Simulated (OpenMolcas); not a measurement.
## Run report: Cr⁴⁺, multiconfigurational calculation

Cr⁴⁺, among 6 point charges of −2 e at 1.78 Å, trigonal antiprism (D3d), axial distortion 1.18, whose field is part of the energies. Computed at this level: state-averaged CASSCF, active space 2 electrons in the shell 3d, basis ANO-RCC-VDZP, DKH2 scalar Hamiltonian, spin-orbit coupling by RASSI with atomic mean-field integrals (OpenMolcas).

## The input
```
&GATEWAY
Coord
1

Cr 0.0 0.0 0.0
Basis=ANO-RCC-VDZP
Group=XYZ
NoMove
AngMom=0.0 0.0 0.0
AMFI
XField
3 Angstrom 0
0.000000 1.607777 0.763841 -2.000000
1.392376 -0.803889 0.763841 -2.000000
1.392376 0.803889 -0.763841 -2.000000
&SEWARD
&RASSCF
FileOrb=start.orb
Symmetry=1
Spin=3
nActEl=2 0 0
Inactive=3 6
Ras2=5 0
CIRoot=10 10 1
SDav=10
CIMx=300
Iter=120 100
PrWF=0.3
OrbListing=Nothing
MaxOrb=0
>>> COPY $Project.JobIph JOB001
&RASSCF
FileOrb=start.orb
Symmetry=1
Spin=1
nActEl=2 0 0
Inactive=3 6
Ras2=5 0
CIRoot=15 15 1
SDav=15
CIMx=300
Iter=120 100
PrWF=0.3
OrbListing=Nothing
MaxOrb=0
>>> COPY $Project.JobIph JOB002
&RASSI
NrOfJobIphs=2 10 15
1 2 3 4 5 6 7 8 9 10
1 2 3 4 5 6 7 8 9 10 11 12 13 14 15
IphNames
JOB001
JOB002
EJob
SpinOrbit
DIPRint=1.0
SOCoupling=1000.0
Subsets=2
Property=9
'ANGMOM' 1 'ANGMOM' 2 'ANGMOM' 3 'MLTPL  1' 1 'MLTPL  1' 2 'MLTPL  1' 3
'AMFI' 1 'AMFI' 2 'AMFI' 3
SOProperty=3
'ANGMOM' 1 'ANGMOM' 2 'ANGMOM' 3
```

The file start.orb holds starting orbitals from an earlier step. A driver script formed the levels outside the program, from RASSI's spin-orbit matrix and the active-space energies, averaged over the components of each term or state.

Hardware: 1 thread of Intel Xeon (Sapphire Rapids), 256 GiB of memory available, shared host.

Run as:
```bash
OMP_NUM_THREADS=1 MOLCAS_MEM=1689 MOLCAS_PROJECT=a pymolcas a.inp > a.log  # once for each step of the input, in one work folder
```

## Log (extracts)
```
--- SEWARD ---
Basis set label: CR.ANO-RCC...5S4P2D1F.

      Electronic valence basis set:
      ------------------
      Associated Effective Charge  24.000000 au
      Associated Actual Charge     24.000000 au
      Nuclear Model: Point charge

      Shell  nPrim  nBasis  Cartesian Spherical Contaminant
         s      21       5        X
         p      15       4        X
         d      10       2                 X
         f       6       1                 X
                  Relativistic Douglas-Kroll-Hess integrals:
                    - DKH order of Hamiltonian: 2
                    - DKH order of Properties : 0
                  Atomic mean-field integrals
--- RASSCF ---
Wave function specifications:
      -----------------------------

      Number of closed shell electrons          18
      Number of electrons in active shells       2
      Max number of holes in RAS1 space          0
      Max nr of electrons in RAS3 space          0
      Number of inactive orbitals                9
      Number of active orbitals                  5
      Number of secondary orbitals              20
      Spin quantum number                      1.0
      State symmetry                             1
Orbital specifications:
      -----------------------

      Symmetry species                           1   2
                                                ag  au
      Frozen orbitals                            0   0
      Inactive orbitals                          3   6
      Active orbitals                            5   0
      RAS1 orbitals                              0   0
      RAS2 orbitals                              5   0
      RAS3 orbitals                              0   0
      Secondary orbitals                         7  13
      Deleted orbitals                           0   0
      Number of basis functions                 15  19
      Number of CSFs                            10
      Number of root(s) required                10
      Iter CI   SX   CI       RASSCF       Energy    max ROT     max BLB   max BLB  Level Ln srch  Step   QN
          iter iter root      energy       change     param      element    value   shift minimum  type update
 Nr of preliminary CI iterations:   1
      Total energies have been shifted. Add                -1000.00 au
        1   1    8    0   -59.81471748    0.00E+00   2.94E-01*   5  11 2 -6.14E-01*  0.01   0.00    SX    NO
        2   1    8    0   -60.23584592   -4.21E-01* -4.49E-02    6  12 2  1.85E-01*  0.28   0.00    SX    NO
        3   1    7    0   -60.24824790   -1.24E-02*  2.35E-02    5  11 2 -2.03E-02*  0.21   0.00    SX    NO
        4   1    7    0   -60.24894697   -6.99E-04* -1.48E-02    6  12 2  1.08E-02*  0.23   0.00    SX    NO
        5   1    6    0   -60.24902145   -7.45E-05*  5.82E-03    5  11 2 -2.69E-03*  0.22   0.71    QN   YES
        6   1    6    0   -60.24903689   -1.54E-05*  4.88E-04    5  11 2 -2.42E-04*  0.22   0.99    QN   YES
        7   1    5    0   -60.24903699   -1.01E-07* -1.09E-04    6  12 2  1.33E-04*  0.22   0.75    QN   YES
        8   1    3    0   -60.24903700   -1.40E-08*  1.05E-06    6  12 2  9.88E-06   0.22   1.01    QN   YES
        9   1    2    0   -60.24903700   -2.43E-11   2.10E-07    6  12 2  1.58E-06   0.22   1.28    QN   YES
      Convergence after  9 iterations
       10   1    2    0   -60.24903700   -2.05E-12   2.10E-07    5  11 2 -5.97E-08   0.22   1.28    QN   YES
      Natural orbitals and occupation numbers for root  1
      sym 1:   0.083422   0.916578  -0.000000   0.083422   0.916578
      Natural orbitals and occupation numbers for root  2
      sym 1:   0.916579   0.083421   0.916579   0.083421  -0.000000
      Natural orbitals and occupation numbers for root  3
      sym 1:   0.992450   0.992450  -0.000000   0.007550   0.007550
::    RASSCF root number  1 Total energy:  -1060.29662949
::    RASSCF root number  2 Total energy:  -1060.29662949
::    RASSCF root number  3 Total energy:  -1060.29553593
::    RASSCF root number  4 Total energy:  -1060.27563669
::    RASSCF root number  5 Total energy:  -1060.27563668
::    RASSCF root number  6 Total energy:  -1060.26002153
::    RASSCF root number  7 Total energy:  -1060.24841504
::    RASSCF root number  8 Total energy:  -1060.19695753
::    RASSCF root number  9 Total energy:  -1060.19695747
::    RASSCF root number 10 Total energy:  -1060.14795019
--- RASSCF ---
Wave function specifications:
      -----------------------------

      Number of closed shell electrons          18
      Number of electrons in active shells       2
      Max number of holes in RAS1 space          0
      Max nr of electrons in RAS3 space          0
      Number of inactive orbitals                9
      Number of active orbitals                  5
      Number of secondary orbitals              20
      Spin quantum number                      0.0
      State symmetry                             1
Orbital specifications:
      -----------------------

      Symmetry species                           1   2
                                                ag  au
      Frozen orbitals                            0   0
      Inactive orbitals                          3   6
      Active orbitals                            5   0
      RAS1 orbitals                              0   0
      RAS2 orbitals                              5   0
      RAS3 orbitals                              0   0
      Secondary orbitals                         7  13
      Deleted orbitals                           0   0
      Number of basis functions                 15  19
      Number of CSFs                            15
      Number of root(s) required                15
      Iter CI   SX   CI       RASSCF       Energy    max ROT     max BLB   max BLB  Level Ln srch  Step   QN
          iter iter root      energy       change     param      element    value   shift minimum  type update
 Nr of preliminary CI iterations:   1
      Total energies have been shifted. Add                -1000.00 au
        1   1    7    0   -60.16459452    0.00E+00  -1.64E-02    8  15 1 -7.63E-03*  0.22   0.00    SX    NO
        2   1    7    0   -60.16523144   -6.37E-04* -5.87E-03    4  12 2 -8.44E-03*  0.21   0.00    SX    NO
        3   1    6    0   -60.16526653   -3.51E-05*  3.29E-03    4  12 2  1.51E-03*  0.21   0.00    SX    NO
        4   1    6    0   -60.16527037   -3.84E-06* -1.59E-03    4  12 2 -6.80E-04*  0.21   0.00    SX    NO
        5   1    6    0   -60.16527097   -6.02E-07* -5.32E-04    4  12 2  2.20E-04*  0.21   0.70    QN   YES
        6   1    4    0   -60.16527112   -1.42E-07* -1.18E-05    6  11 2  8.45E-06   0.21   1.00    QN   YES
        7   1    4    0   -60.16527112   -1.45E-10  -2.52E-06    5  10 2 -3.71E-06   0.21   0.80    QN   YES
      Convergence after  7 iterations
        8   1    4    0   -60.16527112   -1.16E-11  -2.52E-06    3  10 1 -2.36E-07   0.21   0.80    QN   YES
      Natural orbitals and occupation numbers for root  1
      sym 1:   0.005124   0.120851   1.748051   0.120851   0.005124
      Natural orbitals and occupation numbers for root  2
      sym 1:   0.943557   0.000000   0.943577   0.056433   0.056433
      Natural orbitals and occupation numbers for root  3
      sym 1:   0.018736   0.053723   1.060288   0.057133   0.810119
::    RASSCF root number  1 Total energy:  -1060.23444028
::    RASSCF root number  2 Total energy:  -1060.22149593
::    RASSCF root number  3 Total energy:  -1060.22149592
::    RASSCF root number  4 Total energy:  -1060.21805950
::    RASSCF root number  5 Total energy:  -1060.21805950
::    RASSCF root number  6 Total energy:  -1060.17737556
::    RASSCF root number  7 Total energy:  -1060.17737552
::    RASSCF root number  8 Total energy:  -1060.17637425
::    RASSCF root number  9 Total energy:  -1060.16626155
::    RASSCF root number 10 Total energy:  -1060.16626154
::    RASSCF root number 11 Total energy:  -1060.14933317
::    RASSCF root number 12 Total energy:  -1060.14707902
::    RASSCF root number 13 Total energy:  -1060.11002346
::    RASSCF root number 14 Total energy:  -1060.11002346
::    RASSCF root number 15 Total energy:  -1059.98540807
--- RASSI ---
SPIN-FREE ENERGIES:
  (Shifted by EMIN (a.u.) =      -1060.2966294938)

 SF State       Relative EMIN(au)   Rel lowest level(eV)    D:o, cm**(-1)      L_eff

     1             0.0000000000        0.0000000000              0.0000         2.9
     2             0.0000000081        0.0000002199              0.0018         2.9
     3             0.0010935672        0.0297574786            240.0103         3.0
     4             0.0209928004        0.5712431992           4607.3871         3.0
     5             0.0209928109        0.5712434870           4607.3894         3.0
     6             0.0366079679        0.9961535545           8034.5203         3.0
     7             0.0482144545        1.3119821450          10581.8496         2.9
    11             0.0621892130        1.6922546946          13648.9546         3.0
    12             0.0751335649        2.0444884558          16489.9115         3.1
    13             0.0751335706        2.0444886083          16489.9127         3.1
    14             0.0785699912        2.1379983782          17244.1199         2.2
    15             0.0785699952        2.1379984857          17244.1207         2.2
     8             0.0996719654        2.7122123474          21875.4679         1.3
     9             0.0996720196        2.7122138226          21875.4798         1.3
    16             0.1192539355        3.2450648996          26173.2135         3.6
    17             0.1192539706        3.2450658557          26173.2212         3.6
    18             0.1202552423        3.2723118465          26392.9750         3.2
    19             0.1303679412        3.5474924012          28612.4558         3.5
    20             0.1303679584        3.5474928700          28612.4596         3.5
    21             0.1472963209        4.0081370800          32327.8057         3.9
    10             0.1486793064        4.0457700342          32631.3360         1.2
    22             0.1495504736        4.0694757010          32822.5351         4.0
    23             0.1866060361        5.0778089245          40955.2910         3.9
    24             0.1866060373        5.0778089577          40955.2913         3.9
    25             0.3112214267        8.4687664510          68305.2079         0.5
     Dipole printing threshold changed to   1.00000000E+00
Eigenvalues of complex Hamiltonian:
   -----------------------------------
  (Shifted by EMIN (a.u.) =      -1060.2966294938)

 SO State       Relative EMIN(au)   Rel lowest level(eV)    D:o, cm**(-1)     J-value

     1            -0.0017535167        0.0000000000              0.0000         1.8
     2            -0.0012021376        0.0150037908            121.0137         2.1
     3            -0.0012021305        0.0150039826            121.0153         2.1
     4            -0.0002432368        0.0410968094            331.4681         2.6
     5            -0.0002432361        0.0410968310            331.4683         2.6
     6            -0.0000423336        0.0465636648            375.5613         2.7
     7             0.0020448404        0.1033585617            833.6430         3.3
     8             0.0020448419        0.1033586046            833.6434         3.3
     9             0.0027085826        0.1214199075            979.3176         3.6
    10             0.0203909465        0.6025815420           4860.1479         2.8
    11             0.0203909467        0.6025815468           4860.1479         2.8
    12             0.0210100798        0.6194290168           4996.0320         2.9
    13             0.0210100899        0.6194292924           4996.0342         2.9
    14             0.0216655761        0.6372659808           5139.8968         2.6
    15             0.0217091814        0.6384525418           5149.4670         2.6
    16             0.0363202521        1.0360400302           8356.2264         1.7
    17             0.0363202522        1.0360400331           8356.2264         1.7
    18             0.0366922423        1.0461623993           8437.8688         1.9
    19             0.0483055667        1.3621770533          10986.6989         2.3
    20             0.0485341241        1.3683964174          11036.8614         2.0
    21             0.0485341242        1.3683964205          11036.8615         2.0
    22             0.0622589949        1.7418691792          14049.1224         3.0
    23             0.0751209983        2.0918621220          16872.0059         2.9
    24             0.0751210037        2.0918622684          16872.0070         2.9
    25             0.0785647227        2.1855706349          17627.8160         1.5
    26             0.0785647264        2.1855707374          17627.8168         1.5
    27             0.0987994672        2.7361860846          22068.8291         1.2
    28             0.0988954201        2.7387970960          22089.8883         1.3
    29             0.0996585835        2.7595638294          22257.3833         1.5
    30             0.0996586367        2.7595652781          22257.3950         1.5
    31             0.1005374929        2.7834801715          22450.2816         1.3
    32             0.1005374928        2.7834801697          22450.2816         1.3
    33             0.1193465315        3.2953001880          26578.3885         3.3
    34             0.1193465663        3.2953011326          26578.3961         3.3
    35             0.1202797277        3.3206937498          26783.2013         3.1
    36             0.1303910610        3.5958371456          29002.3825         3.1
    37             0.1303910782        3.5958376122          29002.3863         3.1
    38             0.1471709543        4.0524413039          32685.1434         2.8
    39             0.1487543577        4.0955279036          33032.6603         1.4
    40             0.1487543577        4.0955279039          33032.6603         1.4
    41             0.1488850474        4.0990841524          33061.3433         1.8
Weights of the five most important spin-orbit-free states for each spin-orbit state.

 SO State  Total energy (au)           Spin-free states, spin, and weights
 -------------------------------------------------------------------------------------------------------
    1        -0.001754       3 1.0  0.3717    1 1.0  0.3119    2 1.0  0.3119    4 1.0  0.0018    5 1.0  0.0018
    2        -0.001202       1 1.0  0.6736    3 1.0  0.3152    2 1.0  0.0050    5 1.0  0.0027    4 1.0  0.0023
    3        -0.001202       2 1.0  0.6736    3 1.0  0.3152    1 1.0  0.0050    4 1.0  0.0027    5 1.0  0.0023
    4        -0.000243       2 1.0  0.4973    1 1.0  0.4903    4 1.0  0.0068    3 1.0  0.0040    5 1.0  0.0011
    5        -0.000243       1 1.0  0.4973    2 1.0  0.4903    5 1.0  0.0068    3 1.0  0.0040    4 1.0  0.0011
    6        -0.000042       2 1.0  0.4986    1 1.0  0.4985    5 1.0  0.0012    4 1.0  0.0012    6 1.0  0.0004
    7         0.002045       3 1.0  0.6786    1 1.0  0.3178    5 1.0  0.0017    4 1.0  0.0012    6 1.0  0.0004
    8         0.002045       3 1.0  0.6786    2 1.0  0.3178    4 1.0  0.0017    5 1.0  0.0012    6 1.0  0.0004
    9         0.002709       3 1.0  0.6270    2 1.0  0.1863    1 1.0  0.1863   11 0.0  0.0002   21 0.0  0.0000
   10         0.020391       4 1.0  0.5050    5 1.0  0.4861    2 1.0  0.0073    1 1.0  0.0009   13 0.0  0.0004
   11         0.020391       5 1.0  0.5050    4 1.0  0.4861    1 1.0  0.0073    2 1.0  0.0009   12 0.0  0.0004
   12         0.021010       4 1.0  0.9775    5 1.0  0.0090    2 1.0  0.0036    1 1.0  0.0035    6 1.0  0.0031
```

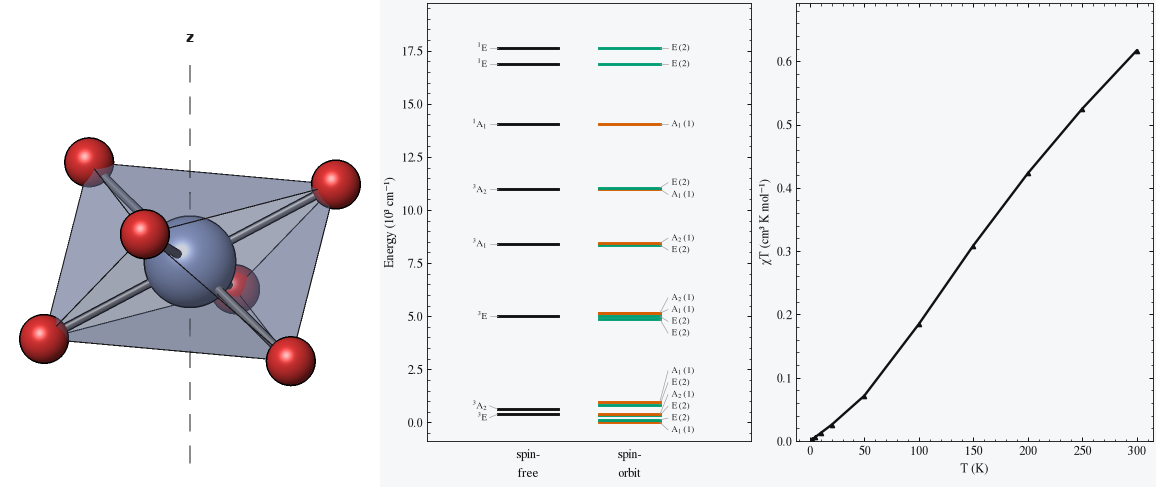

Fig. 1: Cr⁴⁺ (3d²) among 6 point charges of −2 e at 1.78 Å, arranged as: trigonal antiprism (D3d), axial distortion 1.18, with its levels and susceptibility. Labels give the representation in O, Td, D4 or D3 as the site allows (double group for half-integer spin) where it could be assigned and, in brackets, the degeneracy; spin-free states, where drawn, share the zero of the spin-orbit levels. Powder susceptibility by Van Vleck's formula. The ground level is A₁, non-degenerate, 100 % from states of spin multiplicity 3. The next level lies at 121 cm⁻¹ (E). The lowest spin-free state is ³E, from the free-ion F term; of the same spin there follow at 240 cm⁻¹ (³A₂), 4,610 cm⁻¹ (³E) and 8,030 cm⁻¹ (³A₁) above it. χT is close to 0 cm³ K mol⁻¹ at 2 K and 0.617 at 300 K, an effective moment of 2.22 μB.

## Summary

| quantity | value |
| --- | --- |
| outcome | converged |
| energy of the lowest spin-free term | −1060.29663 hartree |
| energy of the lowest spin-orbit level | −1060.29838 hartree |
| largest spread among components of a term | 0.0 cm⁻¹ |
| wall time | 9 s |

## Notes

Without dynamic correlation the splittings between terms come out too large, often by 20 to 50 %. Caveats: point charges lack covalency, field too small at true ligand charges.
